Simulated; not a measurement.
Single-point calculation of Ti

- system: Ti (2 atoms in the cell)
- method: DFT PBEsol, scalar-relativistic, plane waves, PAW, no spin polarisation

The structure derives from an entry of the Crystallography Open Database. It belongs to a series of runs on one base structure; here: band edges of the strained film's bulk. Figures and captions count atoms from 1; the log counts them from 0 in places.

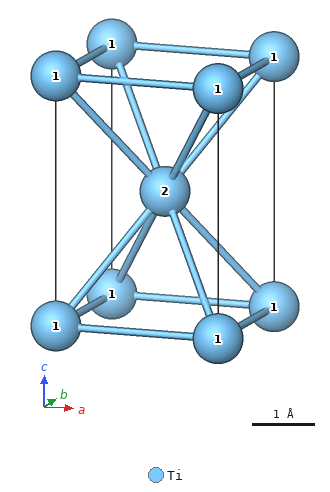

**Figure 1.** The structure as given in the input (ball-and-stick view of the reduced cell, seen slightly off an axis; atoms are numbered from 1 in the order of the input). An atom can appear more than once, as a periodic image.

Input file:
```yaml
crystal:
  lattice:
    - [4.1565013644, 0.0, 0.002940965]
    - [0.0, 4.1565024049, 0.0]
    - [-2.0768574082, 0.0, 1.9571781645]
  atoms:
    - { symbol: Ti, position: [0.0, 0.0, 0.0] }
    - { symbol: Ti, position: [0.5, 0.5, 0.0] }
basis:
  ecutwfc: 420
kpoints:
  mp_grid: { grid: [8, 8, 17] }
hamiltonian:
  xc: pbesol
scf:
  occupations: { method: gaussian, width: 0.1 }
output:
  forces: true
  stress: true
  eigenvalues: true
```

Run on 4 threads of Intel Xeon (Sapphire Rapids), 32 GiB of memory available, shared host.

Launched with:
```bash
dft run input.yaml --threads 4 --pin off --max-ram 10240MiB --backend cpu --events-out ev --progress --plain --runs-dir out
```

The program's output:
```
Engine: dft, x86_64-unknown-linux-gnu
Pseudopotentials: kind: paw
Pseudopotential: Ti, paw, valence charge 12, recommended cutoff 420 eV (normal), Ti.paw
Functional definition: PBEsol
  exchange = pbesol_x
  correlation = pbesol_c
Crystal: 2 atoms, lattice volume = 33.839 Å³
Basis set: ecut = 420 eV, 661 PW (Γ), exchange–correlation on 60×60×40 points (8 copies of the dense FFT grid, shifted against one another)
Bands: 16, of which v1, the nominal top of the filled ones, is band 12 counted from 1 (11 counted from 0)
Symmetry: 8 space group operations
Space group: C2/m (ITA 12), of the structure as read, at distance tolerance 3.2e-5 Å
k-points: 345 of 1088
Non-local potential: Ti, projectors of the file, l = 0: 3, l = 1: 2, l = 2: 3, l = 3: 1
PAW form: soft (Blöchl's): semilocal exchange-correlation on the pseudo side does not see the compensation charge
PAW frozen core: Ti, regenerated for the run's functional, and the local potential with it (the file was generated under x = pbe(κ = 0.804, μ = 0.2195149727645171), c = pbe(β = 0.06672455060314922))
PAW one-centre angular grid: Ti, 590 points (default); XC on 64 Gauss nodes
Initial density: superposition of atomic densities (neutral atoms: chi_scale 0, normalization atom), corrected by the library's trained network
Initial wavefunctions: pseudopotential atomic-orbital guess
Functional: x = pbesol(κ = 0.804, μ = 0.12345679012345678), c = pbesol(β = 0.046)
SCF iter   1: F=—  HF=-4947.679004 eV  |F-HF|=—  |Δ(HF+E_count)|=         —  Δρ=6.66e-3  dr2=1.13e-2  ethr=1.77e-3  ⟨swp⟩=3.8  Hψ=22441  notcnv=0
preconditioner: auto → none  [metal: Δε(μ)=0.003 eV  Ē_g=2.896 eV  σ=0.100 eV  W_gap=0.02  n_scr=6 (ndim 8)  ℏωp=18.1 eV  f_vac=0.000  D(μ)=3.97/eV (n_scr^D=50)  sad-step TF]
SCF iter   2: F=—  HF=-4947.675752 eV  |F-HF|=—  |Δ(HF+E_count)|=   3.25e-3  Δρ=3.03e-3  dr2=2.32e-3  ethr=4.71e-5  ⟨swp⟩=2.2  Hψ=9746  notcnv=0  defer=17
SCF iter   3: F=—  HF=-4947.675172 eV  |F-HF|=—  |Δ(HF+E_count)|=   5.80e-4  Δρ=2.68e-4  dr2=7.83e-6  ethr=9.68e-6  ⟨swp⟩=3.0  Hψ=9959  notcnv=0  defer=17
SCF iter   4: F=—  HF=-4947.675138 eV  |F-HF|=—  |Δ(HF+E_count)|=   3.38e-5  Δρ=2.58e-5  dr2=1.09e-7  ethr=3.26e-8  ⟨swp⟩=3.0  Hψ=9591  notcnv=0  defer=17
iter 5 did not close the SCF: its close was put off for the readings that it lacked (scf_convergence_deferred on its scf_iter line)
SCF iter   5: F=-4947.675138 eV  HF=-4947.675138 eV  |F-HF|=2.32e-9  |Δ(HF+E_count)|=   9.26e-8  Δρ=4.50e-6  dr2=3.27e-9  ethr=4.55e-10  ⟨swp⟩=2.4  Hψ=9143  notcnv=0  defer=17
SCF iter   6: F=-4947.675138 eV  HF=-4947.675138 eV  |F-HF|=2.64e-11  |Δ(HF+E_count)|=   1.53e-9  Δρ=5.37e-7  dr2=4.78e-11  ethr=1.36e-11  ⟨swp⟩=1.5  Hψ=16940  notcnv=0
SCF 1 converged in 6 iterations: F = -4947.675138 eV  dr2 = 4.78e-11
  greatest PAW one-centre occupation: 0.999 electrons in one spin orbital (limit 2), on the Ti atom at site 1 (counted from 0), in its partial waves of l = 0
```

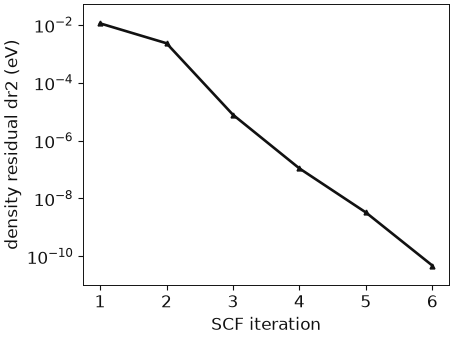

**Figure 2.** Convergence of the self-consistent field: density residual dr2 against the SCF iteration. The residual falls at every step.

```
SCF converged after 6 iterations
Free energy (F): -4947.675138 eV
Harris-Foulkes:  -4947.675138 eV  (|F-HF|=2.64e-11)
Internal energy: -4947.655248 eV  (E = F + TS)
E sigma→0 (E₀):  -4947.665193 eV
Entropy (-TS):   -0.019891 eV (-9.945 meV/atom)
Fermi energy:    13.535188 eV
--- Per-component energies (eV) ---
  E_band       = -304.194820
  E_kinetic    = 545.782549
  E_local      = -1597.911455  (includes V_loc(G=0)·N_el)
  E_nonlocal   = 18.996787
  E_hartree    = 656.780765
  E_xc         = -193.606564
  E_vxc        = -243.286593  (∫ρ·V_xc dr)
  E_paw        = -2045.177325  (= ΣΔE_a)
  E_vpaw       = -341.337626  (= ΣTr[D̂ρ^β])
  E_aug_tail   = 0.000222  (compensation charges beyond the density's cutoff)
  E_ewald      = -2332.798996
  E_core_change = 0.278769  (= ΣΔE_core)
  E_smearing   = -0.019891  (= −TS)
  E_closure    = -0.000000  (closes the sum)
  Σ components = -4947.675138   (vs F -4947.675138, Δ=0.00e0)
--- Forces (eV/Å), atoms counted from 1 ---
  atom   1  Ti     0.00000000     0.00000000     0.00000000
  atom   2  Ti     0.00000000     0.00000000     0.00000000
  max |Σ_I F_I| component: 3.43e-29 eV/Å
--- Stress (GPa, compression-positive) ---
       -2.356523      -0.000000       0.011247
       -0.000000      -2.526249      -0.000000
        0.011247      -0.000000       0.043252
  P = ⅓ Tr σ = -1.6132 GPa (-16.132 kbar)
--- Band table (eV; the first three rows and the last of 345) ---
  k-point 0: bands = ["-42.8339", "-42.6575", "-19.4700", "-19.0354", "-18.9740", "-18.7778", "-18.7776", "-18.7588", "7.4189", "10.8654", "11.8409", "14.3168", "14.3170", "14.7704", "15.8509", "16.1393"]
  k-point 1: bands = ["-42.8270", "-42.6574", "-19.4537", "-19.0378", "-18.9912", "-18.7883", "-18.7883", "-18.7851", "7.5845", "10.9911", "11.9105", "14.3827", "14.3830", "14.6315", "15.6029", "15.8936"]
  k-point 2: bands = ["-42.8071", "-42.6572", "-19.4068", "-19.0440", "-19.0399", "-18.8600", "-18.8183", "-18.8180", "8.0641", "11.3357", "12.1197", "14.2529", "14.5813", "14.5813", "14.7486", "16.0014"]
  k-point 344: bands = ["-42.6929", "-42.6929", "-19.5107", "-19.5107", "-18.9022", "-18.9022", "-18.8372", "-18.8372", "10.9194", "10.9194", "14.0767", "14.0767", "14.1598", "14.1598", "14.6357", "14.6357"]
```

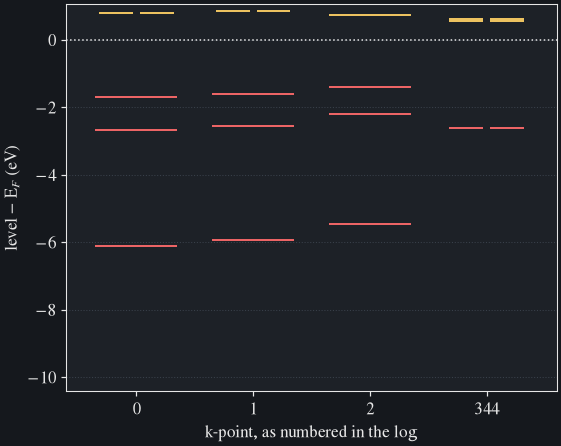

**Figure 3.** Kohn–Sham levels near the Fermi level (dotted) at the few k-points that the log prints; levels within 0.02 eV of each other stand side by side. The system is metallic on the full mesh.

Summary:

```json
{"quantity": "outcome", "value": "converged"}
{"quantity": "space group (tolerance 0.01 Å)", "value": "I4/mmm (139)"}
{"quantity": "electrons treated", "value": "24"}
{"quantity": "free energy", "value": "−4947.6751 eV"}
{"quantity": "Fermi energy", "value": "13.535 eV"}
{"quantity": "gap on the k-point mesh", "value": "none (metallic)"}
{"quantity": "pressure", "value": "−1.61 GPa"}
{"quantity": "largest force (length of the vector)", "value": "under 0.001 eV/Å"}
{"quantity": "wall time", "value": "2 s (CPU time 6.9 s)"}
{"quantity": "peak memory", "value": "0.51 GiB"}
```
